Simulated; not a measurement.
# C3H9ClMoO3S: molecular dynamics (part 1 of 2)

System: C3H9ClMoO3S, SMILES C[O][Mo](=[S])([Cl])([O]C)[O]C.
Method: RKS revPBE-d3bjatm/def2-SVP.

The geometry comes from this level: PBE0-D4/def2-TZVP. Figures and captions count atoms from 1; the log counts them from 0 in places.

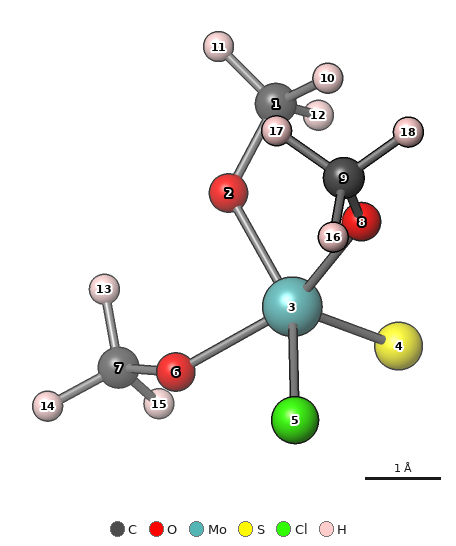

Fig. 1: The starting structure (ball-and-stick view, seen at a tilt; atoms are numbered from 1 in the order of the input). Sticks mark near contacts. Bond lengths as drawn: Cl–Mo 2.33 Å, C–H 1.09 to 1.10 Å, C–O 1.39 to 1.40 Å, Mo–O 1.85 to 1.89 Å and Mo–S 2.09 Å.

### The input
```yaml
crystal:
  periodic: [false, false, false]
  atoms:
    - {symbol: C, position_ang: [-0.400959, -1.269393, 1.648572]}
    - {symbol: O, position_ang: [0.392567, -0.520113, 0.769689]}
    - {symbol: Mo, position_ang: [-0.101233, 0.035613, -0.965097]}
    - {symbol: S, position_ang: [-0.550800, -1.748395, -1.959414]}
    - {symbol: Cl, position_ang: [-0.322123, 1.858093, -2.407380]}
    - {symbol: O, position_ang: [1.719412, 0.283795, -1.193954]}
    - {symbol: C, position_ang: [2.816369, -0.512970, -0.843989]}
    - {symbol: O, position_ang: [-1.735720, 0.588276, -0.264670]}
    - {symbol: C, position_ang: [-2.231662, 1.736583, 0.349976]}
    - {symbol: H, position_ang: [-1.418584, -0.865935, 1.699169]}
    - {symbol: H, position_ang: [0.052159, -1.237885, 2.642604]}
    - {symbol: H, position_ang: [-0.462782, -2.309743, 1.307079]}
    - {symbol: H, position_ang: [2.722401, -0.824289, 0.202197]}
    - {symbol: H, position_ang: [3.729896, 0.071314, -0.973265]}
    - {symbol: H, position_ang: [2.852786, -1.404410, -1.479142]}
    - {symbol: H, position_ang: [-2.138472, 2.581522, -0.342730]}
    - {symbol: H, position_ang: [-1.675343, 1.965512, 1.266051]}
    - {symbol: H, position_ang: [-3.285311, 1.583626, 0.596103]}
basis:
  gaussian: {orbitals: def2-SVP}
hamiltonian: {xc: {name: revPBE}, dispersion: d3bjatm}
md: {timestep: 1 fs, n_steps: 30, ensemble: nve, temperature: 700, initial_velocities: maxwell_boltzmann, seed: 366}
```

Run on 4 CPU threads, shared host.

Launch command:
```bash
dft run in.yaml --threads 4 --pin off --events-out ev --progress --plain --max-ram 66560MiB --backend cuda --devices 0, --max-vram 37GiB
```

### What the program printed
```
Functional definition: revPBE
  name "revPBE"
  cite "Zhang & Yang, Phys. Rev. Lett. 80, 890 (1998) doi:10.1103/PhysRevLett.80.890"
  cite "Perdew, Burke & Ernzerhof, Phys. Rev. Lett. 77, 3865 (1996) doi:10.1103/PhysRevLett.77.3865"
  parameter kappa = 1.245
  parameter beta = 0.06672455060314922
  exchange = pbe_x(kappa = kappa, mu = beta*pi^2/3)
  correlation = pbe_c(beta = beta)
2128 factors; their error is unknown
mean field evaluation 1: about -34579.1635 eV, gradient 9.0e1 eV
mean field evaluation 2: about -34316.5958 eV, gradient 3.3e2 eV
mean field evaluation 4: about -34563.3315 eV, gradient 1.2e2 eV
mean field evaluation 8: about -34597.2416 eV, gradient 4.9e0 eV
mean field evaluation 16: about -34597.2047 eV, gradient 8.1e-2 eV
mean field -34597.20468642 eV, -1271.4238213983 hartree, gradient 4.4e-5 eV, S^2 0.000000; 0 other end points of the search recorded, 0 dependent functions left out
the calculation of the forces begins
reference -34597.20477085 eV, -1271.4238245011 hartree; 49, 49 occupied and 147, 147 virtual orbitals, 2128 factors
md step     0: t =     0.00 fs  T =   700.0 K  F+E_penalty+E_count = -34598.59021206 eV  E_kin = 1.447712 eV  conserved = -34597.14250007 eV  (39 SCF iters)
these checks for a lower state are left out or cut short: starts, cluster_reference, orbital_swaps, neighbouring_geometries, increment
2128 factors; their error is unknown
mean field evaluation 32: about -34597.0813 eV, gradient 1.0e-5 eV
mean field -34597.08132408 eV, -1271.4192879160 hartree, gradient 1.0e-5 eV, S^2 0.000000; 0 other end points of the search recorded, 0 dependent functions left out
the calculation of the forces begins
reference -34597.08140898 eV, -1271.4192910359 hartree; 49, 49 occupied and 147, 147 virtual orbitals, 2128 factors
md step     1: t =     1.00 fs  T =   646.0 K  F+E_penalty+E_count = -34598.46909241 eV  E_kin = 1.335947 eV  conserved = -34597.13314520 eV  (38 SCF iters, 21 dispersion substeps)
[... from here on the SCF iterations and repeated set-up lines of each step are left out, up to the last step ...]
md step     2: t =     2.00 fs  T =   581.1 K  F+E_penalty+E_count = -34598.32651265 eV  E_kin = 1.201776 eV  conserved = -34597.12473692 eV  (38 SCF iters, 21 dispersion substeps)
md step     3: t =     3.00 fs  T =   555.1 K  F+E_penalty+E_count = -34598.27929001 eV  E_kin = 1.148036 eV  conserved = -34597.13125402 eV  (37 SCF iters, 21 dispersion substeps)
md step     4: t =     4.00 fs  T =   533.7 K  F+E_penalty+E_count = -34598.24223685 eV  E_kin = 1.103818 eV  conserved = -34597.13841849 eV  (38 SCF iters, 21 dispersion substeps)
md step     5: t =     5.00 fs  T =   471.4 K  F+E_penalty+E_count = -34598.10951147 eV  E_kin = 0.975022 eV  conserved = -34597.13448931 eV  (38 SCF iters, 21 dispersion substeps)
md step     6: t =     6.00 fs  T =   387.2 K  F+E_penalty+E_count = -34597.92719473 eV  E_kin = 0.800793 eV  conserved = -34597.12640132 eV  (38 SCF iters, 21 dispersion substeps)
md step     7: t =     7.00 fs  T =   333.9 K  F+E_penalty+E_count = -34597.81250567 eV  E_kin = 0.690588 eV  conserved = -34597.12191773 eV  (39 SCF iters, 21 dispersion substeps)
md step     8: t =     8.00 fs  T =   344.2 K  F+E_penalty+E_count = -34597.83505929 eV  E_kin = 0.711890 eV  conserved = -34597.12316919 eV  (39 SCF iters, 21 dispersion substeps)
md step     9: t =     9.00 fs  T =   409.4 K  F+E_penalty+E_count = -34597.97591882 eV  E_kin = 0.846638 eV  conserved = -34597.12928046 eV  (39 SCF iters, 21 dispersion substeps)
md step    10: t =    10.00 fs  T =   485.0 K  F+E_penalty+E_count = -34598.14031933 eV  E_kin = 1.003021 eV  conserved = -34597.13729800 eV  (39 SCF iters, 21 dispersion substeps)
md step    11: t =    11.00 fs  T =   517.6 K  F+E_penalty+E_count = -34598.21080425 eV  E_kin = 1.070550 eV  conserved = -34597.14025461 eV  (39 SCF iters, 21 dispersion substeps)
md step    12: t =    12.00 fs  T =   494.8 K  F+E_penalty+E_count = -34598.15547901 eV  E_kin = 1.023379 eV  conserved = -34597.13209971 eV  (39 SCF iters, 21 dispersion substeps)
md step    13: t =    13.00 fs  T =   470.3 K  F+E_penalty+E_count = -34598.09708049 eV  E_kin = 0.972626 eV  conserved = -34597.12445449 eV  (39 SCF iters, 21 dispersion substeps)
md step    14: t =    14.00 fs  T =   486.9 K  F+E_penalty+E_count = -34598.13935520 eV  E_kin = 1.007007 eV  conserved = -34597.13234869 eV  (40 SCF iters, 21 dispersion substeps)
md step    15: t =    15.00 fs  T =   500.3 K  F+E_penalty+E_count = -34598.17603058 eV  E_kin = 1.034773 eV  conserved = -34597.14125714 eV  (39 SCF iters, 21 dispersion substeps)
md step    16: t =    16.00 fs  T =   453.4 K  F+E_penalty+E_count = -34598.07575280 eV  E_kin = 0.937761 eV  conserved = -34597.13799189 eV  (39 SCF iters, 21 dispersion substeps)
md step    17: t =    17.00 fs  T =   360.1 K  F+E_penalty+E_count = -34597.87402583 eV  E_kin = 0.744676 eV  conserved = -34597.12934984 eV  (38 SCF iters, 21 dispersion substeps)
md step    18: t =    18.00 fs  T =   276.5 K  F+E_penalty+E_count = -34597.69572149 eV  E_kin = 0.571898 eV  conserved = -34597.12382355 eV  (39 SCF iters, 21 dispersion substeps)
md step    19: t =    19.00 fs  T =   242.9 K  F+E_penalty+E_count = -34597.62639416 eV  E_kin = 0.502417 eV  conserved = -34597.12397700 eV  (40 SCF iters, 21 dispersion substeps)
md step    20: t =    20.00 fs  T =   259.0 K  F+E_penalty+E_count = -34597.66461739 eV  E_kin = 0.535735 eV  conserved = -34597.12888228 eV  (43 SCF iters, 21 dispersion substeps)
md step    21: t =    21.00 fs  T =   289.7 K  F+E_penalty+E_count = -34597.73486605 eV  E_kin = 0.599236 eV  conserved = -34597.13562956 eV  (40 SCF iters, 21 dispersion substeps)
md step    22: t =    22.00 fs  T =   290.4 K  F+E_penalty+E_count = -34597.73874017 eV  E_kin = 0.600592 eV  conserved = -34597.13814862 eV  (40 SCF iters, 21 dispersion substeps)
md step    23: t =    23.00 fs  T =   251.6 K  F+E_penalty+E_count = -34597.65088238 eV  E_kin = 0.520392 eV  conserved = -34597.13049080 eV  (40 SCF iters, 21 dispersion substeps)
md step    24: t =    24.00 fs  T =   226.3 K  F+E_penalty+E_count = -34597.58980907 eV  E_kin = 0.468090 eV  conserved = -34597.12171902 eV  (40 SCF iters, 21 dispersion substeps)
md step    25: t =    25.00 fs  T =   264.6 K  F+E_penalty+E_count = -34597.67529838 eV  E_kin = 0.547143 eV  conserved = -34597.12815518 eV  (40 SCF iters, 21 dispersion substeps)
md step    26: t =    26.00 fs  T =   328.6 K  F+E_penalty+E_count = -34597.81851250 eV  E_kin = 0.679521 eV  conserved = -34597.13899197 eV  (40 SCF iters, 21 dispersion substeps)
md step    27: t =    27.00 fs  T =   349.3 K  F+E_penalty+E_count = -34597.86094064 eV  E_kin = 0.722409 eV  conserved = -34597.13853161 eV  (40 SCF iters, 21 dispersion substeps)
md step    28: t =    28.00 fs  T =   321.8 K  F+E_penalty+E_count = -34597.79626669 eV  E_kin = 0.665442 eV  conserved = -34597.13082511 eV  (40 SCF iters, 21 dispersion substeps)
md step    29: t =    29.00 fs  T =   294.2 K  F+E_penalty+E_count = -34597.73329832 eV  E_kin = 0.608554 eV  conserved = -34597.12474449 eV  (40 SCF iters, 21 dispersion substeps)
these checks for a lower state are left out or cut short: starts, cluster_reference, orbital_swaps, neighbouring_geometries, increment
2128 factors; their error is unknown
mean field -34596.43179912 eV, -1271.3954183140 hartree, gradient 1.7e-5 eV, S^2 0.000000; 0 other end points of the search recorded, 0 dependent functions left out
the calculation of the forces begins
reference -34596.43188505 eV, -1271.3954214718 hartree; 49, 49 occupied and 147, 147 virtual orbitals, 2128 factors
2128 factors; their error is unknown
mean field evaluation 288: about -34596.4318 eV, gradient 6.3e-3 eV
mean field -34596.43179912 eV, -1271.3954183140 hartree, gradient 1.8e-5 eV, S^2 0.000000; 1 other end points of the search recorded, 0 dependent functions left out
the calculation of the forces begins
reference -34596.43188505 eV, -1271.3954214718 hartree; 49, 49 occupied and 147, 147 virtual orbitals, 2128 factors
md step    30: t =    30.00 fs  T =   309.7 K  F+E_penalty+E_count = -34597.76481559 eV  E_kin = 0.640580 eV  conserved = -34597.12423541 eV  (43 SCF iters, 21 dispersion substeps)
```

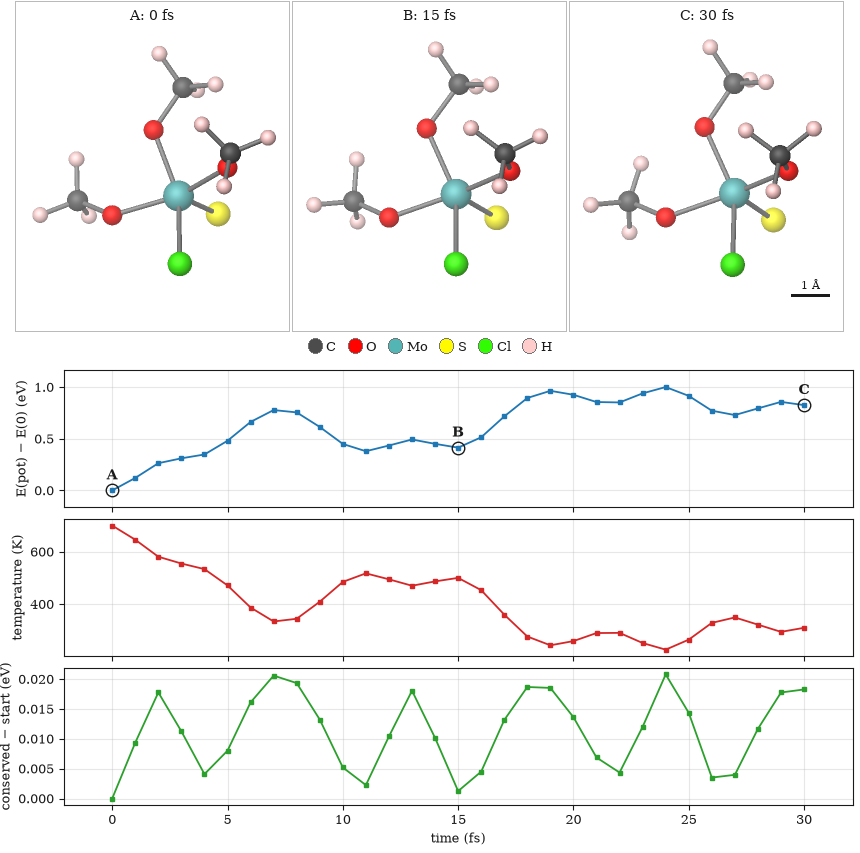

Fig. 2: Frames of the molecular dynamics (ball-and-stick, seen at a tilt) above the curves, on which the letters mark them. The trajectory kept here has 31 frames over 30 fs. The temperature starts at 700 K, ranges from 226 to 700 K and averages 314 K over the second half. The potential energy ends 0.825 eV above its first value. The conserved quantity stays within 0.021 eV. After an unweighted best fit of the last frame on the first, the root-mean-square displacement is 0.27 Å, and H15 has moved furthest (0.53 Å).

```
Total energy: -34597.76490152 eV, -1271.4444089233 hartree
Atom 0 at    -0.322804    -1.261875     1.773635 Å, force    -0.668479    -0.702528     1.389086 eV/Å
Atom 1 at     0.513093    -0.646461     0.834237 Å, force    -0.603955     0.673885    -0.979703 eV/Å
Atom 2 at    -0.148116    -0.000808    -0.906194 Å, force     0.365161    -0.296871    -1.376772 eV/Å
Atom 3 at    -0.549502    -1.773368    -2.118546 Å, force     0.187557     1.084995     1.069249 eV/Å
Atom 4 at    -0.271996     1.825360    -2.441400 Å, force    -0.201655     0.017565     0.093888 eV/Å
Atom 5 at     1.720505     0.380963    -1.236241 Å, force    -1.086006    -0.469524     0.593990 eV/Å
Atom 6 at     2.865102    -0.380636    -0.834624 Å, force     0.582543     1.417090    -1.814058 eV/Å
Atom 7 at    -1.912584     0.660871    -0.360553 Å, force     1.477173    -0.409732     0.627175 eV/Å
Atom 8 at    -2.127389     1.898313     0.324596 Å, force    -1.010064    -0.535687     0.869282 eV/Å
Atom 9 at    -1.344869    -0.747922     1.802344 Å, force     0.715186    -0.618567     0.037991 eV/Å
Atom 10 at     0.127063    -1.229638     2.830407 Å, force    -0.226936     0.336453    -0.949655 eV/Å
Atom 11 at    -0.446290    -2.380440     1.590742 Å, force    -0.108608     0.754789    -0.268303 eV/Å
Atom 12 at     2.528976    -1.020511     0.000921 Å, force     0.703748    -0.153550     0.300937 eV/Å
Atom 13 at     3.656033     0.473798    -0.623200 Å, force    -0.847962    -1.895207     0.067916 eV/Å
Atom 14 at     3.178699    -0.988134    -1.788150 Å, force    -0.177370     0.577267     1.510037 eV/Å
Atom 15 at    -2.011038     2.733806    -0.431364 Å, force    -0.502821    -0.333950     0.522272 eV/Å
Atom 16 at    -1.377523     2.048701     1.147312 Å, force     0.034612    -0.000034    -0.321836 eV/Å
Atom 17 at    -3.153421     1.799750     0.908985 Å, force     1.367876     0.553605    -1.371495 eV/Å
Dipole moment:     0.047213    -0.100513     0.855141 e Å
```

### Trajectory as extended XYZ (Å, eV, eV/Å), 12 of the 31 frames kept, from step=0 to step=30
```
18
Properties=species:S:1:pos:R:3:forces:R:3 step=0 time_fs=0.0 energy=-34598.59021 temperature=700.0
C    -0.4010   -1.2694    1.6486    0.1434   0.0599  -0.0083
O     0.3926   -0.5201    0.7697    0.3872   0.0080   0.3520
Mo   -0.1012    0.0356   -0.9651    0.1197   0.5832  -0.1893
S    -0.5508   -1.7484   -1.9594   -0.2206  -1.0168  -0.5191
Cl   -0.3221    1.8581   -2.4074   -0.0940   0.4558  -0.3914
O     1.7194    0.2838   -1.1940    0.4703   0.2579  -0.1619
C     2.8164   -0.5130   -0.8440   -0.0469   0.1402  -0.1182
O    -1.7357    0.5883   -0.2647   -0.6487  -0.0998   0.1605
C    -2.2317    1.7366    0.3500   -0.0114  -0.1830  -0.0300
H    -1.4186   -0.8659    1.6992   -0.5451   0.1906   0.0372
H     0.0522   -1.2379    2.6426    0.2092  -0.0174   0.5694
H    -0.4628   -2.3097    1.3071   -0.0547  -0.5567  -0.1713
H     2.7224   -0.8243    0.2022   -0.0396  -0.1860   0.5588
H     3.7299    0.0713   -0.9733    0.5425   0.2795  -0.0500
H     2.8528   -1.4044   -1.4791    0.0360  -0.4981  -0.3189
H    -2.1385    2.5815   -0.3427    0.0535   0.4644  -0.3697
H    -1.6753    1.9655    1.2661    0.2849   0.1527   0.4948
H    -3.2853    1.5836    0.5961   -0.5857  -0.0344   0.1554
18
Properties=species:S:1:pos:R:3:forces:R:3 step=3 time_fs=3.0 energy=-34598.27929 temperature=555.1
C    -0.3954   -1.2652    1.6857    0.1385  -0.3339  -1.1089
O     0.4228   -0.5342    0.7569    0.0311  -0.2519   1.6875
Mo   -0.1044    0.0350   -0.9541   -0.0612   0.1195  -0.8736
S    -0.5529   -1.7598   -1.9830   -0.0722  -0.3808  -0.1368
Cl   -0.3160    1.8505   -2.4080   -0.1106   0.5171  -0.3947
O     1.7185    0.2967   -1.1994   -0.0425   0.1804  -0.5338
C     2.8280   -0.5034   -0.8526   -2.1392   0.2304   1.7283
O    -1.7677    0.6062   -0.2969   -0.1282  -0.8081   0.8523
C    -2.2250    1.7474    0.3635    1.8824   0.8457  -0.7271
H    -1.4062   -0.8402    1.6500   -0.4606   0.0817   0.2159
H    -0.0265   -1.3327    2.7221    0.4799   0.5147   0.0993
H    -0.4414   -2.2988    1.2947   -0.2165  -0.2963   0.0084
H     2.5758   -0.8083    0.2136    0.8416  -0.0959  -0.5171
H     3.6527    0.1493   -0.9468    1.9005   0.7436   0.1140
H     2.8879   -1.3616   -1.4922    0.1572  -1.1239  -0.7787
H    -2.0654    2.5255   -0.4283   -0.4082   0.4517   0.5351
H    -1.6520    2.0289    1.2943    0.0584  -0.2690  -0.4391
H    -3.2405    1.6296    0.6404   -1.8504  -0.1250   0.2689
```

Time and hardware: the run behind this (18 atoms in its input) took 1.9 min (wall time) on one NVIDIA H100 GPU, with 4 threads of AMD EPYC 7R13. The machine and GPU were shared with other jobs. The program was a development build.
